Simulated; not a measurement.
**Free carriers and the phonons of Ge (Fd-3m, 2 atoms in the cell)**

Aim: how far do free carriers move the optical modes of Ge (Fd-3m, 2 atoms in the cell)?

Method: DFT LDA, scalar-relativistic, plane waves, PAW; PAW set soft_1.

### 1. Starting point

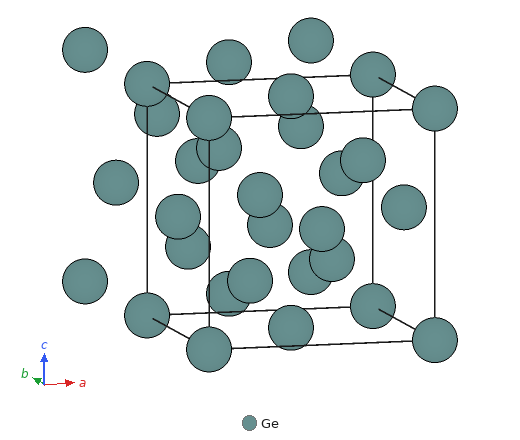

The starting structure, seen slightly off an axis (germanium teal). 1×2×1 cells are drawn. This picture shows the conventional cell, with its axes. Some periodic images of atoms are drawn too.

### 2. Relaxation

The cell and atoms are relaxed, since residual forces and stress would shift the frequencies.

Input file input.yaml:

```yaml
crystal:
  lattice:
    - [0.0, 2.82891, 2.82891]
    - [2.82891, 0.0, 2.82891]
    - [2.82891, 2.82891, 0.0]
  atoms:
    - { symbol: Ge, position: [0.5, 0.5, 0.5] }
    - { symbol: Ge, position: [0.75, 0.75, 0.75] }
kpoints:
  mp_grid: { grid: [14, 14, 14] }
hamiltonian:
  xc: lda
  pseudopotentials: { kind: paw, paw: { folder: soft_1 }, xc_functional: pbe }
scf:
  occupations: { method: gaussian, width: 0.1 }
output:
  forces: true
  stress: true
  eigenvalues: true
relax:
  adjacent_minimum: "off"
  f_tol: 0.005
  max_steps: 80
  cell: { stress_tol: 0.05 }
```

Started as:

```
$ dft run input.yaml --threads 4 --pin off --max-ram 16384MiB --backend cpu --events-out ev --progress --plain --runs-dir out
```

Numbers of over 12 decimals in the logs are rounded to 6 here.

Output:

```text
Engine: dft, aarch64-unknown-linux-gnu
Pseudopotentials: kind: paw
Pseudopotential: Ge, paw, valence charge 14, recommended cutoff 420 eV (normal), soft_1/Ge.paw
Functional definition: SPW92
  exchange = slater_x
  correlation = pw_c
Crystal: 2 atoms, lattice volume = 45.278 Å³
Basis set: ecut = 420 eV, 893 PW (Γ)
Bands: 18, of which v1, the nominal top of the filled ones, is band 14 counted from 1 (13 counted from 0)
Symmetry: 48 space group operations
Space group: Fd-3m (ITA 227), of the structure as read, at distance tolerance 3.6e-5 Å
k-points: 104 of 2744
Non-local potential: Ge, projectors of the file, l = 0: 2, l = 1: 2, l = 2: 3, l = 3: 1
PAW form: soft (Blöchl's): semilocal exchange-correlation on the pseudo side does not see the compensation charge
PAW frozen core: Ge, regenerated for the run's functional, and the local potential with it (the file was generated under x = pbe(κ = 0.804, μ = 0.219515), c = pbe(β = 0.066725))
PAW one-centre angular grid: Ge, 590 points (default); XC on 64 Gauss nodes
Initial density: superposition of atomic densities (chi_scale 0.1, normalization cell)
Initial wavefunctions: pseudopotential atomic-orbital guess
Functional: x = slater, c = lda
SCF iter   1: F=—  HF=-8431.583315 eV  |F-HF|=—  |Δ(HF+E_count)|=         —  Δρ=3.46e-2  dr2=4.97e-1  ethr=3.10e-3  ⟨swp⟩=5.6  Hψ=8832  notcnv=0
preconditioner: auto → none  [insulator: Δε(μ)=0.189 eV  Ē_g=23.401 eV  σ=0.100 eV  W_gap=0.71  n_scr=14 (ndim 8)  ℏωp=29.2 eV  f_vac=0.000  D(μ)=0.02/eV (n_scr^D=0)  ε∞_Penn≈2.6]
SCF iter   2: F=—  HF=-8431.465386 eV  |F-HF|=—  |Δ(HF+E_count)|=   1.18e-1  Δρ=1.57e-2  dr2=8.10e-2  ethr=1.77e-3  ⟨swp⟩=2.0  Hψ=3115  notcnv=0
SCF iter   3: F=—  HF=-8431.450982 eV  |F-HF|=—  |Δ(HF+E_count)|=   1.44e-2  Δρ=2.20e-3  dr2=5.58e-4  ethr=2.89e-4  ⟨swp⟩=2.0  Hψ=2703  notcnv=0
SCF iter   4: F=—  HF=-8431.451177 eV  |F-HF|=—  |Δ(HF+E_count)|=   1.95e-4  Δρ=4.87e-4  dr2=8.31e-5  ethr=1.99e-6  ⟨swp⟩=2.0  Hψ=3071  notcnv=0
SCF iter   5: F=—  HF=-8431.450957 eV  |F-HF|=—  |Δ(HF+E_count)|=   2.20e-4  Δρ=5.67e-5  dr2=7.63e-7  ethr=2.97e-7  ⟨swp⟩=2.0  Hψ=3331  notcnv=0
SCF iter   6: F=—  HF=-8431.450954 eV  |F-HF|=—  |Δ(HF+E_count)|=   3.09e-6  Δρ=3.70e-5  dr2=3.07e-7  ethr=3.57e-10  ⟨swp⟩=6.2  Hψ=8752  notcnv=0
SCF iter   7: F=-8431.450954 eV  HF=-8431.450954 eV  |F-HF|=1.15e-8  |Δ(HF+E_count)|=   3.22e-7  Δρ=4.73e-6  dr2=4.40e-9  ethr=3.57e-10  ⟨swp⟩=3.0  Hψ=7085  notcnv=0
SCF 1 converged in 7 iterations: F = -8431.450954 eV  dr2 = 4.40e-9
  greatest PAW one-centre occupation: 0.998 electrons in one spin orbital (limit 2), on the Ge atom at site 1 (counted from 0), in its partial waves of l = 2
relax step   1: F+E_penalty+E_count = -8431.45095365 eV  Δ(F+E_penalty+E_count) = +0.000e0 eV  max|allowed force component| = 9.252e-18 eV/Å  Δτ_max = 0.0000 Å  P = -1.315 GPa  Ω = 45.278 Å³  (7 SCF iters, dr2 threshold 1.00e-7 eV, accepted)
Crystal: 2 atoms, lattice volume = 44.578 Å³
Initial density: handed on by an earlier stage of this run
Initial wavefunctions: those handed on with the density
iter 1 solved again at ethr=1.26e-6 eV; its pass at ethr=3.10e-3 eV (dr2=3.53e-4 eV) is discarded
SCF iter   1: F=—  HF=-8431.454648 eV  |F-HF|=—  |Δ(HF+E_count)|=         —  Δρ=7.81e-4  dr2=3.33e-4  ethr=1.26e-6  ⟨swp⟩=2.0  Hψ=10743  notcnv=0
preconditioner: auto → Kerker (q_TF=auto, 2.525 Å⁻¹)  [metal: Δε(μ)=0.099 eV  Ē_g=23.561 eV  σ=0.100 eV  W_gap=0.48  n_scr=14 (ndim 8)  ℏωp=29.4 eV  f_vac=0.055  D(μ)=0.04/eV (n_scr^D=0)]
SCF iter   2: F=—  HF=-8431.454601 eV  |F-HF|=—  |Δ(HF+E_count)|=   4.65e-5  Δρ=5.27e-4  dr2=1.75e-4  ethr=1.19e-6  ⟨swp⟩=1.0  Hψ=1872  notcnv=0
SCF iter   3: F=—  HF=-8431.454564 eV  |F-HF|=—  |Δ(HF+E_count)|=   3.75e-5  Δρ=1.34e-4  dr2=1.44e-5  ethr=6.25e-7  ⟨swp⟩=2.3  Hψ=2269  notcnv=0
SCF iter   4: F=—  HF=-8431.454560 eV  |F-HF|=—  |Δ(HF+E_count)|=   4.02e-6  Δρ=8.48e-5  dr2=3.30e-6  ethr=5.13e-8  ⟨swp⟩=2.0  Hψ=3329  notcnv=0
SCF iter   5: F=-8431.454561 eV  HF=-8431.454561 eV  |F-HF|=1.05e-8  |Δ(HF+E_count)|=   8.03e-7  Δρ=1.37e-5  dr2=7.78e-8  ethr=7.14e-10  ⟨swp⟩=3.3  Hψ=7864  notcnv=0
SCF 2 converged in 5 iterations: F = -8431.454561 eV  dr2 = 7.78e-8
relax step   2: F+E_penalty+E_count = -8431.45456057 eV  Δ(F+E_penalty+E_count) = -3.607e-3 eV  max|allowed force component| = 5.869e-17 eV/Å  Δτ_max = 0.0000 Å  P = -0.258 GPa  Ω = 44.578 Å³  energy of the carried Pulay correction = +1.351e-4 eV  (5 SCF iters, dr2 threshold 2.00e-7 eV, accepted)
Crystal: 2 atoms, lattice volume = 44.410 Å³
iter 1 solved again at ethr=8.45e-8 eV; its pass at ethr=3.10e-3 eV (dr2=2.36e-5 eV) is discarded
SCF iter   1: F=—  HF=-8431.454730 eV  |F-HF|=—  |Δ(HF+E_count)|=         —  Δρ=1.92e-4  dr2=2.14e-5  ethr=8.45e-8  ⟨swp⟩=2.0  Hψ=10513  notcnv=0
preconditioner: auto → none  [insulator: Δε(μ)=0.108 eV  Ē_g=23.575 eV  σ=0.100 eV  W_gap=0.52  n_scr=14 (ndim 8)  ℏωp=29.5 eV  f_vac=0.058  D(μ)=0.04/eV (n_scr^D=0)  ε∞_Penn≈2.6]
SCF iter   2: F=—  HF=-8431.454725 eV  |F-HF|=—  |Δ(HF+E_count)|=   5.21e-6  Δρ=8.41e-5  dr2=3.20e-6  ethr=7.63e-8  ⟨swp⟩=1.6  Hψ=1989  notcnv=0
SCF iter   3: F=-8431.454725 eV  HF=-8431.454725 eV  |F-HF|=1.04e-7  |Δ(HF+E_count)|=   3.65e-7  Δρ=2.15e-5  dr2=6.43e-8  ethr=5.97e-10  ⟨swp⟩=3.2  Hψ=7776  notcnv=0
SCF 3 converged in 3 iterations: F = -8431.454725 eV  dr2 = 6.43e-8
relax step   3: F+E_penalty+E_count = -8431.45472465 eV  Δ(F+E_penalty+E_count) = -1.641e-4 eV  max|allowed force component| = 5.031e-17 eV/Å  Δτ_max = 0.0000 Å  P = +0.009 GPa  Ω = 44.410 Å³  energy of the carried Pulay correction = +1.678e-4 eV  (3 SCF iters, dr2 threshold 1.67e-7 eV, accepted)
Initial wavefunctions: pseudopotential atomic-orbital guess (no wavefunctions were taken with the density)
iter 1 solved again at ethr=2.02e-7 eV; its pass at ethr=3.10e-3 eV (dr2=5.66e-5 eV) is discarded
SCF iter   1: F=—  HF=-8431.454556 eV  |F-HF|=—  |Δ(HF+E_count)|=         —  Δρ=2.24e-5  dr2=5.01e-8  ethr=2.02e-7  ⟨swp⟩=2.4  Hψ=12988  notcnv=0
preconditioner: auto → none  [insulator: Δε(μ)=0.107 eV  Ē_g=23.574 eV  σ=0.100 eV  W_gap=0.52  n_scr=14 (ndim 8)  ℏωp=29.5 eV  f_vac=0.059  D(μ)=0.04/eV (n_scr^D=0)  ε∞_Penn≈2.6]
SCF iter   2: F=—  HF=-8431.454558 eV  |F-HF|=—  |Δ(HF+E_count)|=   1.94e-6  Δρ=1.03e-5  dr2=2.19e-8  ethr=1.79e-10  ⟨swp⟩=2.0  Hψ=3332  notcnv=0
SCF iter   3: F=—  HF=-8431.454558 eV  |F-HF|=—  |Δ(HF+E_count)|=   2.55e-9  Δρ=4.66e-6  dr2=3.11e-9  ethr=7.81e-11  ⟨swp⟩=2.8  Hψ=3507  notcnv=0
SCF iter   4: F=—  HF=-8431.454558 eV  |F-HF|=—  |Δ(HF+E_count)|=  5.24e-10  Δρ=4.38e-7  dr2=3.35e-11  ethr=1.11e-11  ⟨swp⟩=2.8  Hψ=3462  notcnv=0
SCF iter   5: F=-8431.454558 eV  HF=-8431.454558 eV  |F-HF|=1.82e-12  |Δ(HF+E_count)|=  1.46e-11  Δρ=3.64e-8  dr2=2.01e-13  ethr=1.00e-12  ⟨swp⟩=5.0  Hψ=7057  notcnv=0
SCF 4 converged in 5 iterations: F = -8431.454558 eV  dr2 = 2.01e-13
relax step   4: F+E_penalty+E_count = -8431.45455762 eV  Δ(F+E_penalty+E_count) = +1.670e-4 eV  max|allowed force component| = 3.701e-17 eV/Å  Δτ_max = 0.0000 Å  P = +0.008 GPa  Ω = 44.410 Å³  stress off target by 7.99e-3 GPa  SCF on the basis re-selected at this cell (its energy is not comparable with the rows above)  (5 SCF iters)
basis re-selected at this cell: Δ(F+E_penalty+E_count) = +1.670e-4 eV, ΔP = -0.001 GPa vs the last step (what re-selecting the basis moved, of the pressure what is left beyond the Pulay correction that the steps carried, after the strain that the cell walked since its last selection, with what the two solves' SCF thresholds leave and, on support functions, any second-order correction that the steps lacked; it is no m [...]
SCF converged after 5 iterations
Free energy (F): -8431.454558 eV
Harris-Foulkes:  -8431.454558 eV  (|F-HF|=1.82e-12)
Internal energy: -8431.454346 eV  (E = F + TS)
E sigma→0 (E₀):  -8431.454452 eV
Entropy (-TS):   -0.000211 eV (-0.106 meV/atom)
Fermi energy:    8.511995 eV
--- Per-component energies (eV) ---
  E_band       = -305.035524
  E_kinetic    = 187.155336
  E_local      = -4483.568786  (includes V_loc(G=0)·N_el)
  E_nonlocal   = 442.109621
  E_hartree    = 2135.896763
  E_xc         = -143.191287
  E_vxc        = -131.725126  (∫ρ·V_xc dr)
  E_paw        = -3869.139440  (= ΣΔE_a)
  E_vpaw       = -590.800098  (= ΣTr[D̂ρ^β])
  E_aug_tail   = 0.000030  (compensation charges beyond the density's cutoff)
  E_ewald      = -2704.533236
  E_core_change = 3.816653  (= ΣΔE_core)
  E_smearing   = -0.000211  (= −TS)
  E_closure    = 0.000000  (closes the sum)
  Σ components = -8431.454558   (vs F -8431.454558, Δ=0.00e0)
--- Forces (eV/Å), atoms counted from 1 ---
  atom   1  Ge    -0.00000000    -0.00000000    -0.00000000
  atom   2  Ge     0.00000000     0.00000000     0.00000000
  max |Σ_I F_I| component: 3.70e-17 eV/Å
--- Stress (GPa, compression-positive) ---
        0.007987       0.000000       0.000000
        0.000000       0.007987       0.000000
        0.000000      -0.000000       0.007987
  P = ⅓ Tr σ = 0.0080 GPa (0.080 kbar)
--- Band table (eV; the first three rows and the last of 104) ---
  k-point 0: bands = [... 10 lower, -4.4755, 8.4767, 8.4858, 8.4858, 8.4858, 11.0224, 11.0224, 11.0224]
  k-point 1: bands = [... 10 lower, -4.4121, 7.1506, 8.3562, 8.3562, 9.3625, 11.1943, 11.1943, 11.3005]
  k-point 2: bands = [... 10 lower, -4.2234, 5.7293, 8.0610, 8.0610, 9.4592, 11.5857, 11.5857, 12.2359]
  k-point 103: bands = [... 10 lower, -0.4280, -0.4280, 4.5128, 4.5128, 12.1310, 12.1310, 13.8650, 13.8650]
--- Relaxed structure (3 steps of the walk, 3 accepted, 1 SCFs on fresh bases) ---
  F+E_penalty+E_count = -8431.45455762 eV   max|allowed force component| = 3.701e-17 eV/Å   (the final SCF, on the basis selected at the relaxed cell)
  cell:  # Å, volume = 44.4098 Å³
    - [0, 2.810711, 2.810711]
    - [2.810711, 0, 2.810711]
    - [2.810711, 2.810711, 0]
  atoms:
    - { symbol: Ge, position: [0.500000, 0.500000, 0.500000] }
    - { symbol: Ge, position: [0.750000, 0.750000, 0.750000] }
```

It took 4.2 s on 4 threads of Arm Neoverse V2, shared host; peak memory 0.38 GiB.

The steps of the relaxation:

| step | energy less that of the first step (eV) | largest force component (eV/Å) | pressure (GPa) | volume (Å³) |
| --- | --- | --- | --- | --- |
| 1 | 0.0000 | 0.0000 | -1.32 | 45.28 |
| 2 | -0.0036 | 0.0000 | -0.26 | 44.58 |
| 3 | -0.0038 | 0.0000 | 0.01 | 44.41 |
| 4* | -0.0036 | 0.0000 | 0.01 | 44.41 |

Relaxation steps marked * repeat the geometry before them on a plane-wave basis chosen anew for their cell, so energy and pressure can jump there.

The run keeps the 48 symmetry operations that it works with, so distortions that break them were not tested.

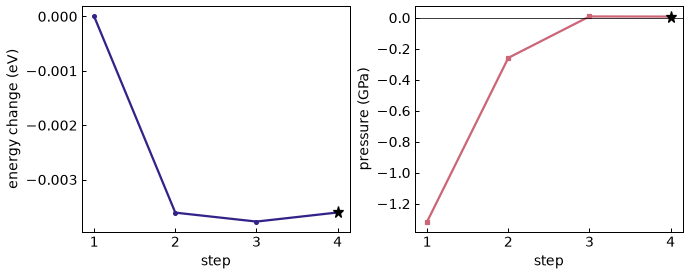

Energy and pressure along the relaxation. Stars mark steps on a basis chosen anew.

| conventional cell, symmetrised | before | after | change |
| --- | --- | --- | --- |
| a (Å) | 5.658 | 5.621 | -0.6 % |
| b (Å) | 5.658 | 5.621 | -0.6 % |
| c (Å) | 5.658 | 5.621 | -0.6 % |
| volume (Å³/atom) | 22.64 | 22.20 | -1.9 % |

Final coordinates:

```xyz
2
Lattice="0.0000 2.8107 2.8107 2.8107 0.0000 2.8107 2.8107 2.8107 0.0000" Properties=species:S:1:pos:R:3 pbc="T T T"
Ge    2.8107    2.8107    2.8107
Ge    4.2161    4.2161    4.2161
```

Numbers from this step:

* pressure: 0.007987 GPa
* volume per atom: 22.20 Å³
* gap on the k-mesh: 0 eV

In this step the volume went from 22.64 to 22.20 Å³/atom.

### 3. Tight relaxation

Phonons need small forces and stress, so the relaxation is finished with tight tolerances on 16×16×16 k points.

input.yaml, the sections that differ from step 2:

```yaml
crystal:
  lattice:
    - [0.0, 2.8107113432, 2.8107113432]
    - [2.8107113432, 0.0, 2.8107113432]
    - [2.8107113432, 2.8107113432, 0.0]
  atoms:
    - { symbol: Ge, position: [0.5, 0.5, 0.5] }
    - { symbol: Ge, position: [0.75, 0.75, 0.75] }
kpoints:
  mp_grid: { grid: [16, 16, 16] }
scf:
  occupations: { method: methfessel_paxton, width: 0.2 }
relax:
  adjacent_minimum: "off"
  f_tol: 0.001
  max_steps: 60
  cell: { stress_tol: 0.01 }
# hamiltonian, output: as in step 2
```

Output:

```text
[...]
Crystal: 2 atoms, lattice volume = 44.410 Å³
Basis set: ecut = 420 eV, 893 PW (Γ)
Bands: 18, of which v1, the nominal top of the filled ones, is band 14 counted from 1 (13 counted from 0)
Symmetry: 48 space group operations
[...]
k-points: 145 of 4096
[...]
k-point 144: bands = [... 10 lower, -0.4227, -0.4227, 4.4782, 4.4782, 12.8043, 12.8043, 13.1488, 13.1488]
--- Relaxed structure (1 steps of the walk, 1 accepted, 1 SCFs on fresh bases) ---
[...]
cell:  # Å, volume = 44.4098 Å³
    - [0.0, 2.8107113432, 2.8107113432]
    - [2.8107113432, 0.0, 2.8107113432]
    - [2.8107113432, 2.8107113432, 0.0]
  atoms:
    - { symbol: Ge, position: [0.5, 0.5, 0.5] }
    - { symbol: Ge, position: [0.75, 0.75, 0.75] }
[key lines of the parts left out:]
SCF converged after 5 iterations
Free energy (F): -8431.454709 eV
Fermi energy:    8.513961 eV
P = ⅓ Tr σ = 0.0089 GPa (0.089 kbar)
```

Wall time 3.2 s (4 threads); peak memory 0.4 GiB; 12 s of CPU time.

Little changed from the start: no atom moved by 0.005 Å and no cell edge by 0.1 %.

Numbers from this step:

- pressure: 0.008861 GPa

The forces vanish by symmetry and the pressure is 0.009 GPa, within the tolerances set. The cell now holds 22.20 Å³/atom.

### 4. Ground state of a member: no carriers

The cell of the neutral crystal is kept with no carriers. The bands are sampled on 30×30×30 points with Fermi-Dirac filling of 0.03 eV.

input.yaml, the sections that differ from step 3:

```yaml
kpoints:
  mp_grid: { grid: [30, 30, 30] }
scf:
  occupations: { method: fermi_dirac, width: 0.03 }
# crystal, hamiltonian, output: as in step 3
# relax: removed
```

Output:

```text
[...]
Crystal: 2 atoms, lattice volume = 44.410 Å³
Basis set: ecut = 420 eV, 893 PW (Γ)
Bands: 18, of which v1, the nominal top of the filled ones, is band 14 counted from 1 (13 counted from 0)
Symmetry: 48 space group operations
[...]
k-points: 752 of 27000
[...]
SCF iter   1: F=—  HF=-8431.592170 eV  |F-HF|=—  |Δ(HF+E_count)|=         —  Δρ=3.54e-2  dr2=5.09e-1  ethr=3.10e-3  ⟨swp⟩=6.0  Hψ=63248  notcnv=0
[...]
SCF iter   7: F=-8431.455109 eV  HF=-8431.455109 eV  |F-HF|=1.00e-8  |Δ(HF+E_count)|=   3.08e-7  Δρ=4.61e-6  dr2=4.10e-9  ethr=3.57e-10  ⟨swp⟩=3.0  Hψ=51163  notcnv=0
SCF 1 converged in 7 iterations: F = -8431.455109 eV  dr2 = 4.10e-9
[...]
SCF converged after 7 iterations
Free energy (F): -8431.455109 eV
[...]
Internal energy: -8431.455068 eV  (E = F + TS)
E sigma→0 (E₀):  -8431.455089 eV
Entropy (-TS):   -0.000041 eV (-0.020 meV/atom)
Fermi energy:    8.538540 eV
[...]
--- Stress (GPa, compression-positive) ---
        0.006326      -0.000000       0.000000
       -0.000000       0.006326      -0.000000
        0.000000       0.000000       0.006326
  P = ⅓ Tr σ = 0.0063 GPa (0.063 kbar)
--- Band table (eV; the first three rows and the last of 752) ---
  k-point 0: bands = [... 10 lower, -4.4756, 8.4766, 8.4857, 8.4857, 8.4857, 11.0223, 11.0223, 11.0223]
  k-point 1: bands = [... 10 lower, -4.4618, 7.8855, 8.4557, 8.4557, 8.9851, 11.0621, 11.0621, 11.0746]
  k-point 2: bands = [... 10 lower, -4.4203, 7.2441, 8.3717, 8.3717, 9.3294, 11.1735, 11.1735, 11.2604]
  k-point 751: bands = [... 10 lower, -0.4239, -0.4239, 4.4858, 4.4858, 12.5482, 12.5482, 13.4143, 13.4143]
```

Run time: 7.2 s. Hardware: 4 threads; peak memory 0.71 GiB.

In the SCF lines HF is the Harris–Foulkes energy and dr2 the Hartree energy of the density residual, in eV; the loop may stop once dr2 is under the threshold and the program's other checks hold. Hψ counts applications of the Hamiltonian.

The forces vanish by symmetry.

### 5. Zone-centre modes of the member: no carriers

The force constants come from the linear response of the density to a displacement.

The zone-centre modes follow for no carriers.

Changes to input.yaml since step 4:

```diff
@@ -16,4 +16,4 @@
 output:
-  forces: true
-  stress: true
   eigenvalues: true
+phonons:
+  method: dfpt
```

Output:

```text
zone centre: on kpoints.mp_grid the ground state, and the responses unless they are solved on pairs of k-points, stand on 1992 of the mesh's 27000 k-points, reduced under 8 symmetry operations, with k and −k counted as one. Each operation leaves every solved displacement unchanged or reverses it
[...]
Crystal: 2 atoms, lattice volume = 44.410 Å³
Basis set: ecut = 420 eV, 893 PW (Γ), exchange–correlation on 64×64×64 points (8 copies of the dense FFT grid, shifted against one another)
Bands: 18, of which v1, the nominal top of the filled ones, is band 14 counted from 1 (13 counted from 0)
Symmetry: 48 space group operations
k-points: 1992 of 27000 (irreducible under 8 space group operations, time reversal used)
[...]
SCF iter   1: F=—  HF=-8431.592166 eV  |F-HF|=—  |Δ(HF+E_count)|=         —  Δρ=3.54e-2  dr2=5.09e-1  ethr=3.10e-3  ⟨swp⟩=6.0  Hψ=167779  notcnv=0
[...]
SCF iter   8: F=-8431.455109 eV  HF=-8431.455109 eV  |F-HF|=1.82e-12  |Δ(HF+E_count)|=   4.14e-9  Δρ=1.16e-7  dr2=3.31e-12  ethr=1.00e-12  ⟨swp⟩=4.2  Hψ=191759  notcnv=0
SCF 1 converged in 8 iterations: F = -8431.455109 eV  dr2 = 3.31e-12
[...]
DFPT response loops at Γ: preconditioner auto → Kerker (q_TF=auto, 2.526 Å⁻¹) (partly filled bands, converged f_vac=0.055); β = 1.00, the filter's whole step (`scf.mixing.beta` (0.50) is not read by the response loops under this deck's `scf.mixing.preconditioner`; to damp them name `kerker` or `kerker_dos`, under which they read `scf.mixing.beta`, and type it under 1.00, their step now; both keys bind the ground state too); Broyden in place of MSR1
SCF converged after 8 iterations
Free energy (F): -8431.455109 eV
[...]
Internal energy: -8431.455069 eV  (E = F + TS)
E sigma→0 (E₀):  -8431.455089 eV
Entropy (-TS):   -0.000041 eV (-0.020 meV/atom)
Fermi energy:    8.538549 eV
[...]
--- Band table (eV; the first three rows and the last of 1992) ---
  k-point 0: bands = [... 10 lower, -4.4756, 8.4767, 8.4857, 8.4857, 8.4857, 11.0223, 11.0223, 11.0223]
  k-point 1: bands = [... 10 lower, -4.4617, 7.8855, 8.4557, 8.4557, 8.9851, 11.0621, 11.0621, 11.0746]
  k-point 2: bands = [... 10 lower, -4.4203, 7.2441, 8.3717, 8.3717, 9.3294, 11.1735, 11.1735, 11.2604]
  k-point 1991: bands = [... 10 lower, -0.4239, -0.4239, 4.4858, 4.4858, 12.5482, 12.5482, 13.4143, 13.4143]
--- Phonons (Γ-DFPT): 1 representative perturbation + reference, on 1992 of 27000 k-points (Σ response iterations 3) ---
  k mesh reduced under 8 symmetry operations, with k and −k counted as one. Each operation leaves every solved displacement unchanged or reverses it
  ASR residual: 7.852e-5 → 0.000e0 eV/Å²; symmetrization residual: 2.624e-12 eV/Å²
  ASR residual per site (eV/Å²): 7.85e-5 7.85e-5
  Γ frequencies (cm⁻¹): 0.00 0.00 0.00 292.82 292.82 292.82
  non-analytic LO–TO correction: not included (Born effective charges unavailable; polar crystals: no LO–TO splitting at Γ)
```

The job ended after 75 s (4 threads; peak memory 4.5 GiB).

Numbers from this step:

```yaml
sum_rule_residual_before_enforcement: 7.85e-5 eV/Å²
point_group: m-3m
highest_optical_mode_at_the_zone_centre_no_lo_to_term: 292.8 cm⁻¹
lowest_optical_zone_centre_mode: 292.8 cm⁻¹
```

Patterns of degenerate modes are one choice out of their space. Modes at Γ:

| mode | frequency (cm⁻¹) | symmetry |
| --- | --- | --- |
| 1 | 0.0 | acoustic |
| 2 | 0.0 | acoustic |
| 3 | 0.0 | acoustic |
| 4 | 292.8 | T2g |
| 5 | 292.8 | T2g |
| 6 | 292.8 | T2g |

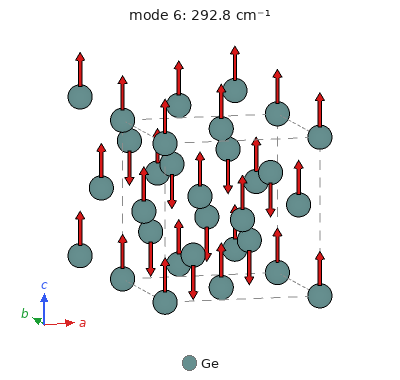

Displacement patterns of mode 6 at Γ; arrows are exaggerated. 1×2×1 conventional cells are drawn. Some periodic images of atoms are drawn too.

The optical mode lies at 292.8 cm⁻¹.

(Continued in part 2 of 2.)

[Logs are printed without paths, hosts, clocks, repeated set-up lines and the standing remarks that a program may print on its own settings, such as how far it seeks lower states.]

[Hosts, paths, dates, database ids (printed as entryN), source tags and the programs' standing remarks are cut or masked in the printed files.]
